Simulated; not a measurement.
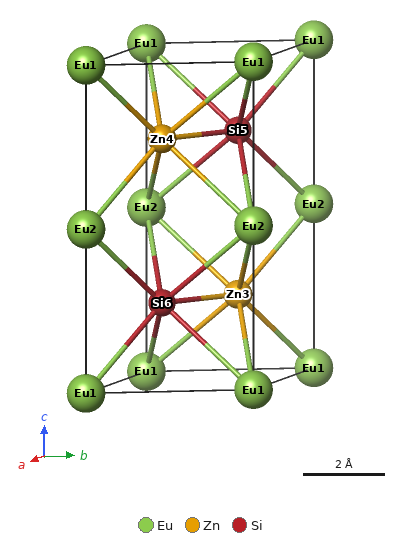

**Figure 1.** The input geometry (ball-and-stick view of the cell of the calculation, seen slightly off an axis; atoms are numbered from 1 in the order of the input). An atom can appear more than once, as a periodic image. Near neighbours in the periodic cell (some may lie outside the picture): Eu has 6 Si at 3.17 Å and 6 Zn at 3.17 Å; Zn has 6 Eu at 3.17 Å and 3 Si at 2.42 Å; Si has 6 Eu at 3.17 Å and 3 Zn at 2.42 Å.

**Geometry relaxation of EuZnSi (part 1 of 2)**

- system: EuZnSi (6 atoms in the cell)
- method: DFT PBEsol, scalar-relativistic, plane waves, PAW, spin-polarised

The structure derives from an entry of the Crystallography Open Database. Figures and captions count atoms from 1; the log counts them from 0 in places.

### The input
```yaml
crystal:
  lattice:
    - [4.192185406, -2.8e-09, 0.0]
    - [-2.0960927005, 3.6305390603, 0.0]
    - [0.0, 0.0, 8.1831756078]
  atoms:
    - { symbol: Eu, position: [0.0, 0.0, 0.0], spin: 7.37 }
    - { symbol: Eu, position: [0.0, 0.0, 0.5], spin: 7.37 }
    - { symbol: Zn, position: [0.3333333333, 0.6666666667, 0.25] }
    - { symbol: Zn, position: [0.6666666667, 0.3333333333, 0.75] }
    - { symbol: Si, position: [0.3333333333, 0.6666666667, 0.75] }
    - { symbol: Si, position: [0.6666666667, 0.3333333333, 0.25] }
basis:
  ecutwfc: 420
kpoints:
  mp_grid: { grid: [9, 9, 4] }
hamiltonian:
  xc: pbesol
scf:
  occupations: { method: gaussian, width: 0.05 }
  lower_state_search: "off"
output:
  forces: true
  stress: true
  eigenvalues: true
  populations: true
  hubbard: { sites: [{ species: Eu, l: f }] }
  write_density: true
  write_potential: true
  elf: true
  volumetric_format: npy
magnetization:
  spin_polarized: true
relax:
  adjacent_minimum: "off"
  f_tol: 0.005
  max_steps: 80
  cell: { stress_tol: 0.05 }
```

Launched with:
```bash
dft run input.yaml --threads 8 --pin off --max-ram 14336MiB --backend cpu --events-out ev --progress --plain --runs-dir out
```

### Log
```
Eu: projections on atomic orbitals take those of the free atom [Kr 4d10] 4f7 5s2 5p6 5d0 6s2, of charge +0.00 (hamiltonian.pseudopotentials.projection_atoms); the dataset's partial waves leave at most 1.0e-3 of an orbital's norm unspanned inside its sphere
Engine: dft, aarch64-unknown-linux-gnu
Pseudopotentials: kind: paw
Pseudopotential: Eu, paw, valence charge 17, recommended cutoff 420 eV (normal), Eu.paw
Pseudopotential: Zn, paw, valence charge 12, recommended cutoff 420 eV (normal), Zn.paw
Pseudopotential: Si, paw, valence charge 4, recommended cutoff 420 eV (normal), Si.paw
Functional definition: PBEsol
  exchange = pbesol_x
  correlation = pbesol_c
Crystal: 6 atoms, lattice volume = 124.547 Å³
Basis set: ecut = 420 eV, 2385 PW (Γ), exchange–correlation on 60×60×120 points (8 copies of the dense FFT grid, shifted against one another)
Bands: 49, of which v1, the nominal top of the filled ones, is band 33 counted from 1 (32 counted from 0)
Symmetry: 24 space group operations
Space group: P63/mmc (ITA 194), of the structure as read, at distance tolerance 5.0e-5 Å
Magnetic group: BNS 194.263 (UNI 1493), of the structure as read, at distance tolerance 5.0e-5 Å
k-points: 36 of 324
Non-local potential: Eu, projectors of the file, l = 0: 3, l = 1: 2, l = 2: 2, l = 3: 3
Non-local potential: Zn, projectors of the file, l = 0: 2, l = 1: 2, l = 2: 3, l = 3: 1
Non-local potential: Si, projectors of the file, l = 0: 2, l = 1: 2, l = 2: 2
PAW form: soft (Blöchl's): semilocal exchange-correlation on the pseudo side does not see the compensation charge
PAW frozen core: Eu, regenerated for the run's functional, and the local potential with it (the file was generated under x = pbe(κ = 0.804, μ = 0.2195149727645171), c = pbe(β = 0.06672455060314922))
PAW frozen core: Zn, regenerated for the run's functional, and the local potential with it (the file was generated under x = pbe(κ = 0.804, μ = 0.2195149727645171), c = pbe(β = 0.06672455060314922))
PAW frozen core: Si, regenerated for the run's functional, and the local potential with it (the file was generated under x = pbe(κ = 0.804, μ = 0.2195149727645171), c = pbe(β = 0.06672455060314922))
PAW one-centre angular grid: Eu, 590 points (default); XC on 64 Gauss nodes
PAW one-centre angular grid: Zn, 590 points (default); XC on 64 Gauss nodes
PAW one-centre angular grid: Si, 110 points (default); XC on 64 Gauss nodes
Initial density: superposition of atomic densities (chi_scale 0.1, normalization cell)
Starting moments: Σ|m| = 14.74 μB on 2 of 6 sites
Initial wavefunctions: pseudopotential atomic-orbital guess
Functional: x = pbesol(κ = 0.804, μ = 0.12345679012345678), c = pbesol(β = 0.046)
SCF iter   1: F=—  HF=-25133.937445 eV  |F-HF|=—  |Δ(HF+E_count)|=         —  Δρ=2.44e-1 (↑2.44e-1 ↓1.89e-1)  dr2=9.11e0  dr2_m=5.23e1  M=14.389 μB ∫|m|=14.809 μB  β_m=1.00  ethr=3.10e-3  ⟨swp⟩=6.6  Hψ=15341  notcnv=0  defer=5
preconditioner: auto → Kerker (q_TF=auto, 2.454 Å⁻¹)  [metal: Δε(μ)=0.016 eV  Ē_g=9.208 eV  σ=0.050 eV  W_gap=0.18  n_scr=36 (ndim 8)  ℏωp=26.2 eV  f_vac=0.000  D(μ)=2.04/eV (n_scr^D=4)]
spin=Collinear: Kerker preconditioning applied to the charge; magnetization (m = ρ↑ − ρ↓) channel mixes plain (no charge-response kernel on spin).
SCF iter   2: F=—  HF=-25118.928351 eV  |F-HF|=—  |Δ(HF+E_count)|=    1.50e1  Δρ=2.39e-2 (↑1.12e-2 ↓2.39e-2)  dr2=1.20e0  dr2_m=1.68e-1  M=13.939 μB ∫|m|=14.253 μB  β_m=0.30  ethr=3.10e-3  ⟨swp⟩=3.9  Hψ=9511  notcnv=0  defer=256
SCF iter   3: F=—  HF=-25129.587577 eV  |F-HF|=—  |Δ(HF+E_count)|=    1.07e1  Δρ=3.85e-2 (↑3.85e-2 ↓1.17e-2)  dr2=1.87e0  dr2_m=5.28e-1  M=14.048 μB ∫|m|=14.430 μB  β_m=1.00  ethr=1.82e-3  ⟨swp⟩=2.2  Hψ=6536  notcnv=0  defer=262
SCF iter   4: F=—  HF=-25132.723937 eV  |F-HF|=—  |Δ(HF+E_count)|=    3.14e0  Δρ=1.60e-2 (↑1.60e-2 ↓6.26e-3)  dr2=3.21e-1  dr2_m=9.53e-2  M=13.911 μB ∫|m|=14.153 μB  β_m=0.30  ethr=1.82e-3  ⟨swp⟩=3.4  Hψ=7845  notcnv=0  defer=258
SCF iter   5: F=—  HF=-25134.927153 eV  |F-HF|=—  |Δ(HF+E_count)|=    2.20e0  Δρ=1.52e-2 (↑1.52e-2 ↓3.79e-3)  dr2=2.07e-1  dr2_m=8.02e-2  M=13.916 μB ∫|m|=14.150 μB  β_m=0.30  ethr=4.87e-4  ⟨swp⟩=2.8  Hψ=7424  notcnv=0  defer=246
SCF iter   6: F=—  HF=-25136.098528 eV  |F-HF|=—  |Δ(HF+E_count)|=    1.17e0  Δρ=1.62e-2 (↑1.62e-2 ↓3.86e-3)  dr2=3.81e-1  dr2_m=5.79e-2  M=14.035 μB ∫|m|=14.334 μB  β_m=1.00  ethr=3.13e-4  ⟨swp⟩=3.1  Hψ=6457  notcnv=0  defer=246
SCF iter   7: F=—  HF=-25136.646985 eV  |F-HF|=—  |Δ(HF+E_count)|=   5.48e-1  Δρ=6.24e-3 (↑6.24e-3 ↓2.75e-3)  dr2=7.04e-2  dr2_m=7.56e-3  M=14.002 μB ∫|m|=14.274 μB  β_m=1.00  ethr=3.13e-4  ⟨swp⟩=2.8  Hψ=7614  notcnv=0  defer=246
SCF iter   8: F=—  HF=-25136.868329 eV  |F-HF|=—  |Δ(HF+E_count)|=   2.21e-1  Δρ=3.47e-3 (↑3.47e-3 ↓1.25e-3)  dr2=8.67e-3  dr2_m=5.84e-3  M=13.977 μB ∫|m|=14.233 μB  β_m=0.30  ethr=1.07e-4  ⟨swp⟩=2.7  Hψ=6259  notcnv=0  defer=246
Mixer restart at iter 8: flushing history
spin-set hold released at iteration 8 (site moments contracting): the magnetisation degrees of freedom join the quasi-Newton model from the next iteration; the mixer history was flushed
SCF iter   9: F=—  HF=-25136.950079 eV  |F-HF|=—  |Δ(HF+E_count)|=   8.18e-2  Δρ=2.73e-3 (↑2.73e-3 ↓1.18e-3)  dr2=1.30e-2  dr2_m=1.43e-3  M=14.000 μB ∫|m|=14.271 μB  β_m=0.65  ethr=1.31e-5  ⟨swp⟩=2.3  Hψ=6457  notcnv=0  defer=246
SCF iter  10: F=—  HF=-25137.033243 eV  |F-HF|=—  |Δ(HF+E_count)|=   8.32e-2  Δρ=1.39e-2 (↑1.39e-2 ↓8.03e-4)  dr2=1.98e-1  dr2_m=6.11e-2  M=13.938 μB ∫|m|=14.178 μB  β_m=0.52  ethr=1.31e-5  ⟨swp⟩=2.8  Hψ=7257  notcnv=0  defer=244
SCF iter  11: F=—  HF=-25137.030743 eV  |F-HF|=—  |Δ(HF+E_count)|=   2.50e-3  Δρ=1.51e-3 (↑1.51e-3 ↓4.19e-4)  dr2=1.55e-3  dr2_m=1.02e-3  M=13.995 μB ∫|m|=14.263 μB  β_m=0.76  ethr=1.31e-5  ⟨swp⟩=2.4  Hψ=6452  notcnv=0  defer=243
SCF iter  12: F=—  HF=-25137.030850 eV  |F-HF|=—  |Δ(HF+E_count)|=   1.07e-4  Δρ=7.87e-4 (↑7.87e-4 ↓8.90e-5)  dr2=6.14e-4  dr2_m=2.07e-4  M=13.997 μB ∫|m|=14.272 μB  β_m=0.88  ethr=2.34e-6  ⟨swp⟩=1.1  Hψ=3446  notcnv=0  defer=241
SCF iter  13: F=—  HF=-25137.030815 eV  |F-HF|=—  |Δ(HF+E_count)|=   3.52e-5  Δρ=1.28e-4 (↑1.28e-4 ↓6.86e-5)  dr2=2.52e-5  dr2_m=3.32e-6  M=13.999 μB ∫|m|=14.277 μB  β_m=0.64  ethr=9.31e-7  ⟨swp⟩=2.0  Hψ=4695  notcnv=0  defer=241
SCF iter  14: F=—  HF=-25137.030806 eV  |F-HF|=—  |Δ(HF+E_count)|=   9.09e-6  Δρ=1.65e-5 (↑1.65e-5 ↓1.63e-5)  dr2=4.83e-7  dr2_m=1.90e-7  M=13.999 μB ∫|m|=14.277 μB  β_m=0.76  ethr=3.82e-8  ⟨swp⟩=2.0  Hψ=4359  notcnv=0  defer=241
SCF iter  15: F=—  HF=-25137.030806 eV  |F-HF|=—  |Δ(HF+E_count)|=   3.49e-7  Δρ=2.24e-5 (↑2.24e-5 ↓3.67e-6)  dr2=5.80e-7  dr2_m=1.30e-7  M=13.999 μB ∫|m|=14.278 μB  β_m=0.87  ethr=7.32e-10  ⟨swp⟩=2.0  Hψ=5120  notcnv=0  defer=241
SCF iter  16: F=—  HF=-25137.030806 eV  |F-HF|=—  |Δ(HF+E_count)|=  8.15e-10  Δρ=1.34e-5 (↑1.34e-5 ↓1.55e-6)  dr2=2.12e-7  dr2_m=4.83e-8  M=13.999 μB ∫|m|=14.278 μB  β_m=0.80  ethr=7.32e-10  ⟨swp⟩=1.0  Hψ=3285  notcnv=0  defer=241
SCF iter  17: F=-25137.030806 eV  HF=-25137.030806 eV  |F-HF|=1.29e-9  |Δ(HF+E_count)|=   1.45e-8  Δρ=9.35e-7 (↑9.35e-7 ↓4.77e-7)  dr2=1.33e-9  dr2_m=3.38e-10  M=13.999 μB ∫|m|=14.278 μB  ethr=1.52e-10  ⟨swp⟩=17.0  Hψ=25018  notcnv=0
SCF 1 converged in 17 iterations: F = -25137.030806 eV  dr2 = 1.33e-9
  greatest PAW one-centre occupation: 1.000 electrons in one spin orbital (limit 2), on the Eu atom at site 1 (counted from 0), in its partial waves of l = 0
relax step   1: F+E_penalty+E_count = -25137.03080615 eV  Δ(F+E_penalty+E_count) = +0.000e0 eV  max|allowed force component| = 8.018e-17 eV/Å  Δτ_max = 0.0000 Å  P = -0.026 GPa  Ω = 124.547 Å³  (17 SCF iters, dr2 threshold 1.00e-7 eV, accepted)
Initial density: handed on by an earlier stage of this run
Starting moments: Σ|m| = 14.74 μB on 2 of 6 sites; this step starts from the density that it was given
Initial wavefunctions: pseudopotential atomic-orbital guess (no wavefunctions were taken with the density)
iter 1 solved again at ethr=2.35e-6 eV; its pass at ethr=3.10e-3 eV (dr2=1.55e-3 eV) is discarded
SCF iter   1: F=—  HF=-25137.030806 eV  |F-HF|=—  |Δ(HF+E_count)|=         —  Δρ=2.85e-6 (↑2.85e-6 ↓1.11e-6)  dr2=1.32e-8  dr2_m=3.26e-9  M=13.999 μB ∫|m|=14.278 μB  β_m=0.30  ethr=2.35e-6  ⟨swp⟩=2.9  Hψ=23529  notcnv=0
eigensolver tolerance schedule: the retry pair's looser diagonalisation over-reported the residual by 117545.24 of it (diagonalisation noise at an unbounded share of the residual, at the tolerance the schedule requests for it); recorded, not acted on — ethr = c·dr2/N_el stays at c = 1.0e-1
preconditioner: auto → Kerker (q_TF=auto, 2.454 Å⁻¹)  [metal: Δε(μ)=0.009 eV  Ē_g=10.666 eV  σ=0.050 eV  W_gap=0.10  n_scr=36 (ndim 8)  ℏωp=26.2 eV  f_vac=0.000  D(μ)=4.71/eV (n_scr^D=36)]
spin=Collinear: Kerker preconditioning applied to the charge; magnetization (m = ρ↑ − ρ↓) channel mixes plain (no charge-response kernel on spin).
SCF iter   2: F=—  HF=-25137.030806 eV  |F-HF|=—  |Δ(HF+E_count)|=   7.13e-8  Δρ=5.34e-6 (↑5.34e-6 ↓5.17e-7)  dr2=3.13e-8  dr2_m=8.76e-9  M=13.999 μB ∫|m|=14.278 μB  β_m=0.30  ethr=2.00e-11  ⟨swp⟩=4.4  Hψ=10481  notcnv=0
SCF iter   3: F=—  HF=-25137.030806 eV  |F-HF|=—  |Δ(HF+E_count)|=   2.08e-9  Δρ=1.24e-6 (↑1.24e-6 ↓4.51e-7)  dr2=1.71e-9  dr2_m=6.40e-10  M=13.999 μB ∫|m|=14.278 μB  β_m=0.46  ethr=2.00e-11  ⟨swp⟩=1.6  Hψ=3916  notcnv=0
SCF iter   4: F=—  HF=-25137.030806 eV  |F-HF|=—  |Δ(HF+E_count)|=  3.20e-10  Δρ=1.32e-6 (↑1.32e-6 ↓2.80e-7)  dr2=2.07e-9  dr2_m=5.91e-10  M=13.999 μB ∫|m|=14.278 μB  β_m=0.46  ethr=2.59e-12  ⟨swp⟩=1.0  Hψ=3541  notcnv=0
SCF iter   5: F=-25137.030806 eV  HF=-25137.030806 eV  |F-HF|=2.91e-11  |Δ(HF+E_count)|=  1.16e-10  Δρ=1.33e-7 (↑1.33e-7 ↓1.25e-7)  dr2=3.61e-11  dr2_m=1.03e-11  M=13.999 μB ∫|m|=14.278 μB  ethr=1.00e-12  ⟨swp⟩=7.0  Hψ=20331  notcnv=0
SCF 2 converged in 5 iterations: F = -25137.030806 eV  dr2 = 3.61e-11
relax step   2: F+E_penalty+E_count = -25137.03080615 eV  Δ(F+E_penalty+E_count) = -1.903e-9 eV  max|allowed force component| = 5.551e-17 eV/Å  Δτ_max = 0.0000 Å  P = -0.026 GPa  Ω = 124.547 Å³  stress off target by 2.99e-2 GPa  SCF on the basis re-selected at this cell (its energy is not comparable with the rows above)  (5 SCF iters)
```

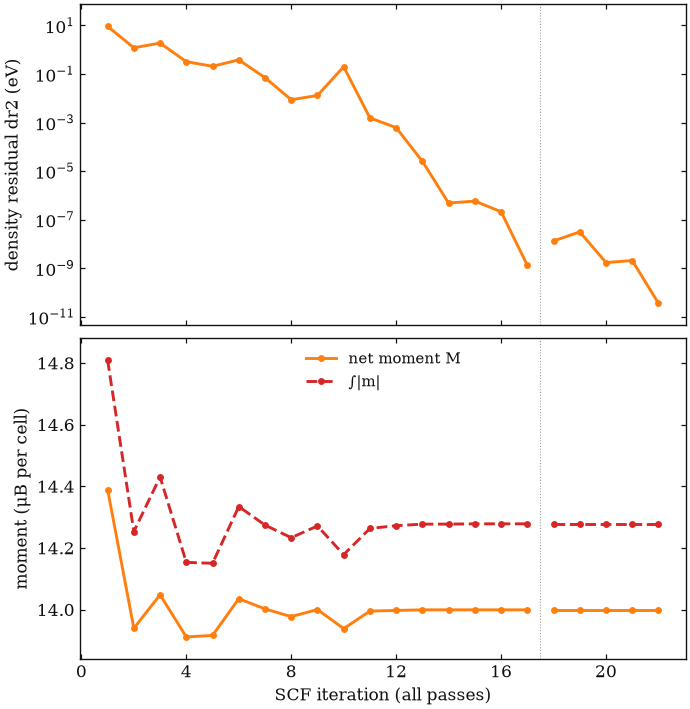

**Figure 2.** Convergence of the self-consistent field: density residual dr2 and magnetic moment against the SCF iteration. The dotted lines part the SCF passes of the relaxation: geometry steps, rejected trials and re-solves on a re-selected basis. The passes take 17 and 5 iterations. The net moment goes from 14.4 to 14.0 μB per cell.

```
basis re-selected at this cell: Δ(F+E_penalty+E_count) = -1.903e-9 eV, ΔP = -0.000 GPa vs the last step (what re-selecting the basis moved, of the pressure what is left beyond the Pulay correction that the steps carried, after the strain that the cell walked since its last selection, with what the two solves' SCF thresholds leave and, on support functions, any second-order correction that the steps lacked; it is no measure of the basis error at this ecutwfc). This SCF's stress stands 2.99e-2 GPa from its target on what of the cell is left free (relax.cell.stress_tol is 5.00e-2 GPa) and its largest allowed force component is 5.55e-17 eV/Å (relax.f_tol is 5.00e-3 eV/Å): within both
SCF converged after 5 iterations
Magnetization: 13.9990 μB (39.9995 up, 26.0005 down)
Absolute magnetization: 14.2859 μB (∫|ρ↑−ρ↓|, with the PAW one-centre terms)
Spin contamination: 0.0940 ħ² per cell (⟨S²⟩ above its minimum at these occupations)
Per-site moments (μB) at R_I (Å): [(6.696728086261501, 1.3072678968278721), (6.696728086261496, 1.307267896827872), (0.01673972464176402, 0.998398241207177), (0.016739724641764275, 0.998398241207177), (-0.04719887689872512, 0.998398241207177), (-0.04719887689872462, 0.998398241207177)]
Free energy (F): -25137.030806 eV
Harris-Foulkes:  -25137.030806 eV  (|F-HF|=2.91e-11)
Internal energy: -25137.024916 eV  (E = F + TS)
E sigma→0 (E₀):  -25137.027861 eV
Entropy (-TS):   -0.005890 eV (-0.982 meV/atom)
Fermi energy:    10.815792 eV
```

The PBEsol cell relaxation behind this (6 atoms in its input) took 13 s of wall time on 8 threads of Arm Neoverse V1, with a peak memory of 0.81 GiB. The host was shared, so the time is rough. The program was a development build.
